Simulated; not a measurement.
# Charge states of H_Br in Li₆MgBr₈

H on a Br site (H_Br) in Li₆MgBr₈ (Fm3̄m), in a supercell of 60 atoms. The total energies were computed with PBEsol. Formation energies are given with chemical potentials of the pure elements. For Br that is the Br-rich limit. Other conditions shift all charge states alike, by an amount that depends on the compounds of H too. The solid line is the lowest formation energy, dotted lines continue each charge state, and the slope is the charge.

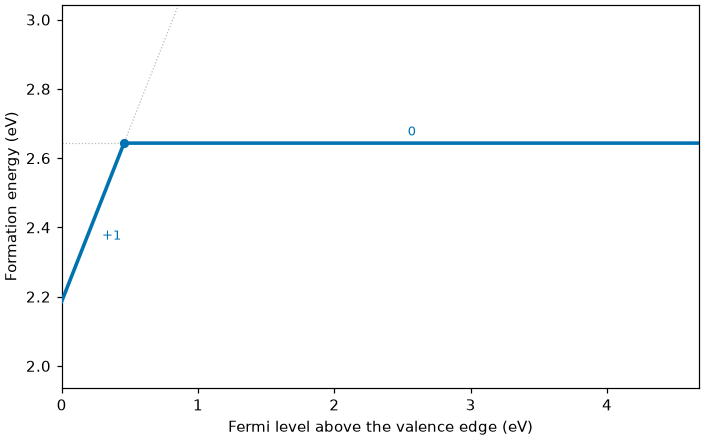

From the valence edge to the conduction edge the lowest charge state goes +1 → 0. The transition level is ε(+1/0) = 0.46 eV above the valence edge.

| charge state | formation energy at the valence edge (eV) | at the conduction edge (eV) |
| --- | --- | --- |
| +1 | 2.19 | 6.86 |
| 0 | 2.64 | 2.64 |

Charge states from +1 to −1 were run. In charge state −1 carriers would sit in a band of the host, so it is left out. The corrections for finite cell size reach 0.03 eV. PBEsol gives a gap of 4.68 eV, probably less than the measured one, and it can misplace deep levels by an eV or more. The chemical potential of H is that of the pure element; where a compound with the host's elements holds it more firmly, the true limit is lower, which raises all these energies alike and leaves the levels alone. Whether Li₆MgBr₈ takes this structure at room conditions isn't tested here.

Measured cost of this study's runs, whether or not they are used above, all on 4 threads of Arm Neoverse V1, shared host:

| run | level | formula | atoms | charge | k-mesh | cutoff | runs | wall time |
| --- | --- | --- | --- | --- | --- | --- | --- | --- |
| relaxation of atoms | PBEsol, spin-polarised | Li24Mg4HBr31 | 60 | -1 | 1×1×1 | 420 eV | 1 | 4.7 min |
| relaxation of atoms | PBEsol | Li24Mg4HBr31 | 60 | 0 | 1×1×1 | 420 eV | 1 | 2.2 min |
| relaxation of atoms | PBEsol, spin-polarised | Li24Mg4HBr31 | 60 | +1 | 1×1×1 | 420 eV | 1 | 7.9 min |
| relaxation of atoms | PBEsol | Li6MgBr8 | 60 | 0 | 1×1×1 | 420 eV | 1 | 16 s |
| SCF and bands | PBEsol | Li6MgBr8 | 15 | 0 | 5×5×5 | 420 eV | 2 | 19 s each |
| SCF and fields at the nuclei, from a saved state | PBEsol, spin-polarised | Li24Mg4HBr31 | 60 | -1 | 2×2×2 | 420 eV | 1 | 4.2 min |
| SCF, from a saved state | PBEsol | Li24Mg4HBr31 | 60 | 0 | 2×2×2 | 420 eV | 3 | 82 to 99 s each |
| SCF and fields at the nuclei, from a saved state | PBEsol, spin-polarised | Li24Mg4HBr31 | 60 | +1 | 2×2×2 | 420 eV | 1 | 3.1 min |
| SCF | PBEsol | Li6MgBr8 | 60 | 0 | 2×2×2 | 420 eV | 1 | 14 s |
| place-levels (post-processing) | PBEsol | Li24Mg4HBr31 | 60 | 0 | – | – | 1 | 0.4 s |

Each time is that of one step. Some steps read the files of earlier runs, which need not all be listed here.
